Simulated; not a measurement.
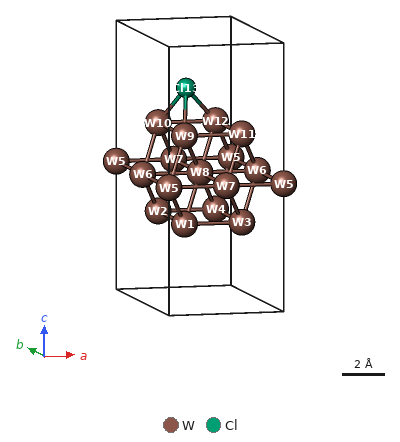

The structure as given in the input (ball-and-stick view of the cell of the calculation, with the vacuum cut short, seen slightly off an axis; atoms are numbered from 1 in the order of the input). An atom can appear more than once, as a periodic image.

Run report: W$_{12}$Cl, geometry relaxation (part 1 of 2)

- system: W$_{12}$Cl (slab, 13 atoms in the cell)
- method: DFT PBE, scalar-relativistic, plane waves, PAW, PAW set soft_1, no spin polarisation

The structure derives from an entry of the Crystallography Open Database. The input holds or restrains some coordinates. Forces given for the steps count only the free coordinates. Figures and captions count atoms from 1; the log counts them from 0 in places.

## Input file
```yaml
crystal:
  lattice:
    - [5.5143287209, 0.0, 0.0]
    - [-1.8381095736, 5.1989589763, 0.0]
    - [0.0, 0.0, 19.8562160851]
  atoms:
    - { symbol: W, position: [0.25, 0.25, 0.2014482509] }
    - { symbol: W, position: [0.25, 0.75, 0.2014482509] }
    - { symbol: W, position: [0.75, 0.25, 0.2014482509] }
    - { symbol: W, position: [0.75, 0.75, 0.2014482509] }
    - { symbol: W, position: [0.0, 0.0, 0.3111437105] }
    - { symbol: W, position: [0.0, 0.5, 0.3111437105] }
    - { symbol: W, position: [0.5, 0.0, 0.3111437105] }
    - { symbol: W, position: [0.5, 0.5, 0.3111437105] }
    - { symbol: W, position: [0.25, 0.25, 0.4208362786] }
    - { symbol: W, position: [0.25, 0.75, 0.4208362786] }
    - { symbol: W, position: [0.75, 0.25, 0.4208362786] }
    - { symbol: W, position: [0.75, 0.75, 0.4208362786] }
    - { symbol: Cl, position: [0.4166666667, 0.5833333333, 0.5165113846] }
basis:
  ecutwfc: 420
kpoints:
  mp_grid: { grid: [5, 5, 1] }
hamiltonian:
  xc: pbe
  pseudopotentials: { kind: paw, paw: { folder: soft_1 } }
scf:
  occupations: { method: gaussian, width: 0.1 }
output:
  forces: true
  eigenvalues: true
  write_density: true
  write_potential: true
  elf: true
  volumetric_format: npy
relax:
  adjacent_minimum: "off"
  f_tol: 0.025
  max_steps: 16
  constraints:
    - { sites: [0, 1, 2, 3, 4, 5, 6, 7, 8, 9, 10, 11] }
    - { sites: [12], fix: xy }
efield:
  axis: 3
  dipole_correction: true
  ramp_width: 0.04
```

Launched with:
```bash
dft run input.yaml --threads 4 --pin off --max-ram 12288MiB --backend cpu --events-out ev --progress --plain --runs-dir out
```

## The program's output
```
Engine: dft, x86_64-unknown-linux-gnu
Pseudopotentials: kind: paw
Pseudopotential: W, paw, valence charge 14, recommended cutoff 420 eV (normal), [file]
Pseudopotential: Cl, paw, valence charge 7, recommended cutoff 420 eV (normal), [file]
Functional definition: PBE
  parameter kappa = 0.804
  parameter beta = 0.06672455060314922
  exchange = pbe_x(kappa = kappa, mu = beta*pi^2/3)
  correlation = pbe_c(beta = beta)
Crystal: 13 atoms, lattice volume = 569.253 Å³
Basis set: ecut = 420 eV, 11115 PW (Γ), exchange–correlation on 80×80×270 points (8 copies of the dense FFT grid, shifted against one another)
Bands: 105, of which v1, the nominal top of the filled ones, is band 88 counted from 1 (87 counted from 0)
Symmetry: 2 space group operations
Space group: Cm (ITA 8), of the structure as read, at distance tolerance 8.3e-5 Å
k-points: 9 of 25 (time reversal used)
Non-local potential: W, projectors of the file, l = 0: 3, l = 1: 2, l = 2: 2, l = 3: 1
Non-local potential: Cl, projectors of the file, l = 0: 2, l = 1: 2, l = 2: 1
PAW form: soft (Blöchl's): semilocal exchange-correlation on the pseudo side does not see the compensation charge
PAW one-centre angular grid: W, 590 points (default); XC on 64 Gauss nodes
PAW one-centre angular grid: Cl, 110 points (default); XC on 64 Gauss nodes
Initial density: superposition of atomic densities (neutral atoms: chi_scale 0, normalization atom)
Initial wavefunctions: pseudopotential atomic-orbital guess
Functional: x = pbe(κ = 0.804, μ = 0.2195149727645171), c = pbe(β = 0.06672455060314922)
SCF iter   1: F=—  HF=-125706.950137 eV  |F-HF|=—  |Δ(HF+E_count)|=         —  Δρ=4.08e-2  dr2=3.84e1  ethr=3.10e-3  p=0.000 e·Å  D=6.45e-9 V/Å  ΔV_dip=-0.00 eV  dr2_dipole=7.46e-1  V_vac-E_F(+/−)=6.91/6.91 eV  ⟨swp⟩=9.9  Hψ=4775  notcnv=0
efield: sawtooth ramp at fractional position 0.8390 (placed from the atoms, in the widest stretch of the axis that holds none; the zero of the levels goes with the place), width 0.0400; the density the first Hamiltonian is built on has a dipole p = 0.000 e·Å; the dipole correction subtracts the counter field D = 6.45e-9 V/Å, which shifts the + side's vacuum level by -0.00 eV against the − side's; the planar-averaged density in the ramp window peaks in size at 5.1e-7 e/Å³
preconditioner: auto → LDOS  [metal: Δε(μ)=0.026 eV  Ē_g=5.211 eV  σ=0.100 eV  W_gap=0.14  n_scr=94 (ndim 8)  ℏωp=13.8 eV  f_vac=0.541  D(μ)=10.91/eV (n_scr^D=60)  β→1.0]
SCF iter   2: F=—  HF=-125702.538192 eV  |F-HF|=—  |Δ(HF+E_count)|=    4.41e0  Δρ=2.47e-2  dr2=9.10e0  ethr=3.10e-3  p=0.047 e·Å  D=1.50e-2 V/Å  ΔV_dip=-0.30 eV  dr2_dipole=2.99e-4  V_vac-E_F(+/−)=4.53/4.83 eV  ⟨swp⟩=4.0  Hψ=2259  notcnv=0  defer=81
SCF iter   3: F=—  HF=-125701.110743 eV  |F-HF|=—  |Δ(HF+E_count)|=    1.43e0  Δρ=5.83e-3  dr2=7.22e-1  ethr=3.10e-3  p=0.086 e·Å  D=2.73e-2 V/Å  ΔV_dip=-0.54 eV  dr2_dipole=3.44e-3  V_vac-E_F(+/−)=4.76/5.30 eV  ⟨swp⟩=3.0  Hψ=1829  notcnv=0  defer=78
SCF iter   4: F=—  HF=-125701.003220 eV  |F-HF|=—  |Δ(HF+E_count)|=   1.08e-1  Δρ=1.53e-3  dr2=2.55e-2  ethr=4.12e-4  p=0.078 e·Å  D=2.47e-2 V/Å  ΔV_dip=-0.49 eV  dr2_dipole=7.90e-4  V_vac-E_F(+/−)=4.54/5.03 eV  ⟨swp⟩=3.7  Hψ=1872  notcnv=0  defer=78
SCF iter   5: F=—  HF=-125701.002734 eV  |F-HF|=—  |Δ(HF+E_count)|=   4.86e-4  Δρ=6.11e-4  dr2=4.35e-3  ethr=1.46e-5  p=0.079 e·Å  D=2.50e-2 V/Å  ΔV_dip=-0.50 eV  dr2_dipole=1.39e-4  V_vac-E_F(+/−)=4.45/4.94 eV  ⟨swp⟩=2.7  Hψ=1732  notcnv=0  defer=78
SCF iter   6: F=—  HF=-125701.003192 eV  |F-HF|=—  |Δ(HF+E_count)|=   4.58e-4  Δρ=2.33e-4  dr2=7.66e-4  ethr=2.48e-6  p=0.075 e·Å  D=2.39e-2 V/Å  ΔV_dip=-0.47 eV  dr2_dipole=4.97e-6  V_vac-E_F(+/−)=4.43/4.90 eV  ⟨swp⟩=2.4  Hψ=1598  notcnv=0  defer=78
SCF iter   7: F=—  HF=-125701.003201 eV  |F-HF|=—  |Δ(HF+E_count)|=   8.91e-6  Δρ=7.07e-5  dr2=5.86e-5  ethr=4.38e-7  p=0.074 e·Å  D=2.37e-2 V/Å  ΔV_dip=-0.47 eV  dr2_dipole=8.49e-6  V_vac-E_F(+/−)=4.42/4.89 eV  ⟨swp⟩=2.7  Hψ=1592  notcnv=0  defer=78
SCF iter   8: F=-125701.003228 eV  HF=-125701.003228 eV  |F-HF|=4.83e-7  |Δ(HF+E_count)|=   2.73e-5  Δρ=2.15e-5  dr2=3.42e-6  ethr=8.93e-9  p=0.074 e·Å  D=2.35e-2 V/Å  ΔV_dip=-0.47 eV  dr2_dipole=3.03e-7  V_vac-E_F(+/−)=4.42/4.88 eV  ⟨swp⟩=27.4  Hψ=11320  notcnv=0
SCF 1 converged in 8 iterations: F = -125701.003228 eV  dr2 = 3.42e-6
  Residual-converged pass: ⟨swp⟩=1.0  Hψ=981  notcnv=0  max |occ|·‖R‖ = 7.0e-9 eV (tolerance 1.0e-8 eV)  dr2=3.42e-6  dr2_onsite=3.10e-8  max |Δocc| = 2.2e-10
  greatest PAW one-centre occupation: 0.999 electrons in one spin orbital (limit 2), on the W atom at site 4 (counted from 0), in its partial waves of l = 0
relax step   1: F+E_penalty+E_count = -125701.00322847 eV  Δ(F+E_penalty+E_count) = +0.000e0 eV  max|allowed force component| = 3.630e-1 eV/Å  Δτ_max = 0.0000 Å  (8 SCF iters, dr2 threshold 1.56e-5 eV, accepted)
Initial density: handed on by an earlier stage of this run
Initial wavefunctions: those handed on with the density
iter 1 solved again at ethr=5.13e-6 eV; its pass at ethr=3.10e-3 eV (dr2=8.98e-3 eV) is discarded
SCF iter   1: F=—  HF=-125701.012062 eV  |F-HF|=—  |Δ(HF+E_count)|=         —  Δρ=7.09e-4  dr2=9.13e-3  ethr=5.13e-6  p=0.074 e·Å  D=2.35e-2 V/Å  ΔV_dip=-0.47 eV  dr2_dipole=3.49e-3  V_vac-E_F(+/−)=4.42/4.89 eV  ⟨swp⟩=3.0  Hψ=2814  notcnv=0  defer=62
efield: sawtooth ramp at fractional position 0.8390 (handed on by an earlier solve), width 0.0400; the density the first Hamiltonian is built on has a dipole p = 0.074 e·Å; the dipole correction subtracts the counter field D = 2.35e-2 V/Å, which shifts the + side's vacuum level by -0.47 eV against the − side's; the planar-averaged density in the ramp window peaks in size at 3.8e-6 e/Å³
preconditioner: auto → LDOS  [metal: Δε(μ)=0.003 eV  Ē_g=4.978 eV  σ=0.100 eV  W_gap=0.02  n_scr=94 (ndim 8)  ℏωp=13.8 eV  f_vac=0.549  D(μ)=13.64/eV (n_scr^D=84)  β→1.0]
SCF iter   2: F=—  HF=-125701.010977 eV  |F-HF|=—  |Δ(HF+E_count)|=   1.09e-3  Δρ=2.66e-4  dr2=8.20e-4  ethr=5.13e-6  p=0.067 e·Å  D=2.12e-2 V/Å  ΔV_dip=-0.42 eV  dr2_dipole=6.77e-5  V_vac-E_F(+/−)=4.46/4.88 eV  ⟨swp⟩=2.0  Hψ=1226  notcnv=0  defer=62
SCF iter   3: F=—  HF=-125701.011210 eV  |F-HF|=—  |Δ(HF+E_count)|=   2.34e-4  Δρ=1.88e-4  dr2=3.83e-4  ethr=4.68e-7  p=0.067 e·Å  D=2.12e-2 V/Å  ΔV_dip=-0.42 eV  dr2_dipole=4.91e-7  V_vac-E_F(+/−)=4.46/4.88 eV  ⟨swp⟩=3.0  Hψ=1883  notcnv=0  defer=62
SCF iter   4: F=—  HF=-125701.011119 eV  |F-HF|=—  |Δ(HF+E_count)|=   9.16e-5  Δρ=3.44e-5  dr2=2.01e-5  ethr=2.19e-7  p=0.066 e·Å  D=2.10e-2 V/Å  ΔV_dip=-0.42 eV  dr2_dipole=1.72e-8  V_vac-E_F(+/−)=4.47/4.88 eV  ⟨swp⟩=3.0  Hψ=1449  notcnv=0  defer=62
SCF iter   5: F=-125701.011116 eV  HF=-125701.011118 eV  |F-HF|=2.00e-6  |Δ(HF+E_count)|=   9.20e-7  Δρ=1.52e-5  dr2=3.28e-6  ethr=4.71e-9  p=0.066 e·Å  D=2.09e-2 V/Å  ΔV_dip=-0.41 eV  dr2_dipole=2.57e-7  V_vac-E_F(+/−)=4.47/4.88 eV  ⟨swp⟩=22.8  Hψ=9683  notcnv=0
SCF 2 converged in 5 iterations: F = -125701.011116 eV  dr2 = 3.28e-6
  Residual-converged pass: ⟨swp⟩=1.0  Hψ=981  notcnv=0  max |occ|·‖R‖ = 7.1e-9 eV (tolerance 1.0e-8 eV)  dr2=3.28e-6  dr2_onsite=1.43e-8  max |Δocc| = 1.0e-10
relax step   2: F+E_penalty+E_count = -125701.01111588 eV  Δ(F+E_penalty+E_count) = -7.887e-3 eV  max|allowed force component| = 7.828e-2 eV/Å  Δτ_max = 0.0362 Å  (5 SCF iters, dr2 threshold 8.24e-6 eV, accepted)
SCF iter   1: F=—  HF=-125701.011379 eV  |F-HF|=—  |Δ(HF+E_count)|=         —  Δρ=2.04e-4  dr2=7.86e-4  ethr=4.43e-6  p=0.066 e·Å  D=2.09e-2 V/Å  ΔV_dip=-0.41 eV  dr2_dipole=2.87e-4  V_vac-E_F(+/−)=4.47/4.89 eV  ⟨swp⟩=2.0  Hψ=1520  notcnv=0
efield: sawtooth ramp at fractional position 0.8390 (handed on by an earlier solve), width 0.0400; the density the first Hamiltonian is built on has a dipole p = 0.066 e·Å; the dipole correction subtracts the counter field D = 2.09e-2 V/Å, which shifts the + side's vacuum level by -0.41 eV against the − side's; the planar-averaged density in the ramp window peaks in size at 3.8e-6 e/Å³
preconditioner: auto → LDOS  [metal: Δε(μ)=0.003 eV  Ē_g=4.969 eV  σ=0.100 eV  W_gap=0.02  n_scr=94 (ndim 8)  ℏωp=13.8 eV  f_vac=0.549  D(μ)=13.63/eV (n_scr^D=84)  β→1.0]
SCF iter   2: F=—  HF=-125701.011273 eV  |F-HF|=—  |Δ(HF+E_count)|=   1.06e-4  Δρ=8.21e-5  dr2=8.09e-5  ethr=4.49e-7  p=0.063 e·Å  D=2.02e-2 V/Å  ΔV_dip=-0.40 eV  dr2_dipole=6.43e-6  V_vac-E_F(+/−)=4.48/4.88 eV  ⟨swp⟩=3.0  Hψ=1480  notcnv=0
SCF iter   3: F=—  HF=-125701.011536 eV  |F-HF|=—  |Δ(HF+E_count)|=   2.62e-4  Δρ=6.39e-5  dr2=4.66e-5  ethr=4.62e-8  p=0.063 e·Å  D=2.02e-2 V/Å  ΔV_dip=-0.40 eV  dr2_dipole=3.04e-7  V_vac-E_F(+/−)=4.48/4.88 eV  ⟨swp⟩=3.0  Hψ=1853  notcnv=0
SCF iter   4: F=—  HF=-125701.011526 eV  |F-HF|=—  |Δ(HF+E_count)|=   1.01e-5  Δρ=1.15e-5  dr2=2.29e-6  ethr=2.66e-8  p=0.063 e·Å  D=2.01e-2 V/Å  ΔV_dip=-0.40 eV  dr2_dipole=4.40e-9  V_vac-E_F(+/−)=4.49/4.88 eV  ⟨swp⟩=3.0  Hψ=1513  notcnv=0
SCF iter   5: F=—  HF=-125701.011526 eV  |F-HF|=—  |Δ(HF+E_count)|=   1.27e-7  Δρ=5.03e-6  dr2=3.79e-7  ethr=1.31e-9  p=0.063 e·Å  D=2.01e-2 V/Å  ΔV_dip=-0.40 eV  dr2_dipole=2.38e-8  V_vac-E_F(+/−)=4.49/4.88 eV  ⟨swp⟩=3.0  Hψ=1622  notcnv=0
SCF iter   6: F=-125701.011526 eV  HF=-125701.011526 eV  |F-HF|=1.99e-8  |Δ(HF+E_count)|=   7.95e-8  Δρ=1.60e-6  dr2=4.94e-8  ethr=5.71e-11  p=0.063 e·Å  D=2.01e-2 V/Å  ΔV_dip=-0.40 eV  dr2_dipole=4.29e-9  V_vac-E_F(+/−)=4.49/4.89 eV  ⟨swp⟩=18.2  Hψ=8142  notcnv=0
SCF 3 converged in 6 iterations: F = -125701.011526 eV  dr2 = 4.94e-8
relax step   3: F+E_penalty+E_count = -125701.01152575 eV  Δ(F+E_penalty+E_count) = -4.099e-4 eV  max|allowed force component| = 1.949e-6 eV/Å  Δτ_max = 0.0105 Å  (6 SCF iters, accepted)
```

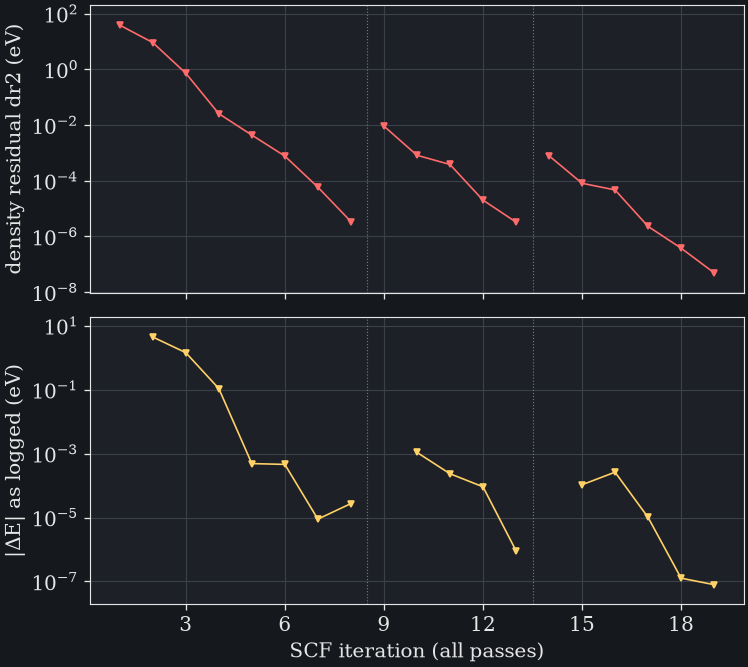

Convergence of the self-consistent field: density residual dr2 and size of the energy change against the SCF iteration. The dotted lines part the SCF passes of the relaxation: geometry steps, rejected trials and re-solves on a re-selected basis. The passes take 8, 5 and 6 iterations.

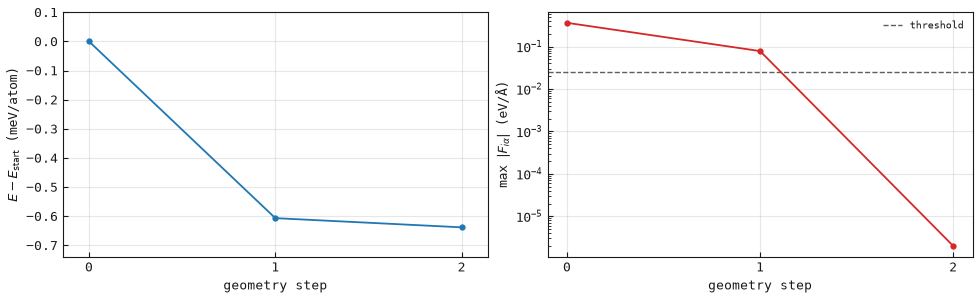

Progress of the restrained relaxation, step by step (the first geometry is step 0 here and step 1 in the log).

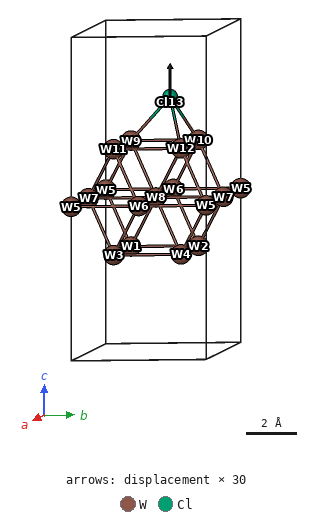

The starting structure with the displacements as black arrows, magnified 30 times (ball-and-stick view of the cell of the calculation, with the vacuum cut short, seen slightly off an axis). Over 2 geometry steps the energy falls by 0.6 meV per atom. Largest force component: 0.36 eV/Å at the start, under 0.0001 eV/Å at the end. Cl13 moves most: 0.047 Å. W stays in place. The cell stays as it was. Distances before and after: W10–Cl13 2.421 → 2.458 Å, W12–Cl13 2.590 → 2.624 Å. (Atoms are counted from 1 in the order of the input.)

```
WARN: The output density's exchange-correlation potential varies sharply where the density is thin. Do not read a vacuum level from v_tot or v_xc, or from such a field of the output density. On a cell that repeats whose density bears no net charge and no dipole along the vacuum's axis use v_es (v_loc + v_h of the components); under efield.dipole_correction with no amplitude use v_es + v_field, which holds any external_charges[].barrier, or the levels of the report's work_function block, which leave it out; under a non-zero efield.amplitude the vacuum is tilted and has no level; on a cell that repeats and bears such a dipole with no correction it is tilted too, and efield.dipole_correction with no amplitude gives each side of its ramp a level where efield: is served; in a cell that repeats whose density bears a net charge (total_charge, or a fill off its count) it is curved and has none; of a slab under crystal.periodic whose density bears no net charge use v_es, which has a level on each side, short of where the two are joined; of another it falls or rises all the way out and has none; of a slab beside external_charges read slab_vacuum_level instead, which it has where they leave it neutral. The grid or the basis barely resolves most such structure, and the values can differ between equally converged runs; as a rule a tighter scf.convergence.dr2_threshold does not remove it. Where the density itself ripples (under the LDA too) a higher basis.ecutwfc lessens it. The files hold the spikes' plane waves up to the density's cutoff. Files: v_tot_of_output_density and the like, and their columns of v_z.tsv (output.write_potential); v_xc_of_output_density and the like, and their columns of v_comp_z.tsv (output.write_potential_components). Measured: with its Gaussian average of σ = 0.25 Å subtracted twice, the exchange-correlation potential is over 0.1 eV at 55 of the grid points where the equally averaged density (valence and model cores) is under 1e-3 e/Å³, and 0.219 eV at the most among them, at an averaged density of 5.3e-8 e/Å³. The input density's (outcome.potential() and, of a run that writes arrays, v_tot and v_xc) is over 0.1 eV, so measured, at 27 points of its own thin density, 0.122 eV at the most. See output.write_potential in the manual, Limitations
SCF converged after 6 iterations
Free energy (F): -125701.011526 eV
Harris-Foulkes:  -125701.011526 eV  (|F-HF|=1.99e-8)
Internal energy: -125700.943319 eV  (E = F + TS)
E sigma→0 (E₀):  -125700.977422 eV
Entropy (-TS):   -0.068207 eV (-5.247 meV/atom)
Fermi energy:    4.831930 eV
Dipole field:    D = 0.020128 V/Å  (p = 0.063319 e·Å, saw-weighted, corrected)
Work function:   Φ+ = 4.4860 eV   Φ− = 4.8856 eV
Levels:          The Fermi level and band energies are counted from a zero that moves with the ramp; work functions are not
--- Per-component energies (eV) ---
  E_band       = -3950.056972
  E_kinetic    = 5193.735196
  E_local      = -145780.991795  (includes V_loc(G=0)·N_el)
  E_nonlocal   = -269.183474
  E_hartree    = 70864.053875
  E_xc         = -3305.009359
  E_vxc        = -2872.733690  (∫ρ·V_xc dr)
  E_paw        = -103592.528277  (= ΣΔE_a)
  E_vpaw       = -1951.751003  (= ΣTr[D̂ρ^β])
  E_aug_tail   = 0.001889  (compensation charges beyond the density's cutoff)
  E_efield     = 0.000637  (sawtooth field / dipole correction)
  E_vefield    = 2.765887  (∫n·V_field dr)
  E_ewald      = 51188.977988
  E_smearing   = -0.068207  (= −TS)
  E_closure    = 0.000000  (closes the sum)
  Σ components = -125701.011526   (vs F -125701.011526, Δ=0.00e0)
```

Cost: the PBE relaxation behind this (13 atoms in its input) took 1.9 min of wall time on 4 threads of AMD EPYC 7571, with a peak memory of 1.6 GiB. The host was shared, and the program was a development build.
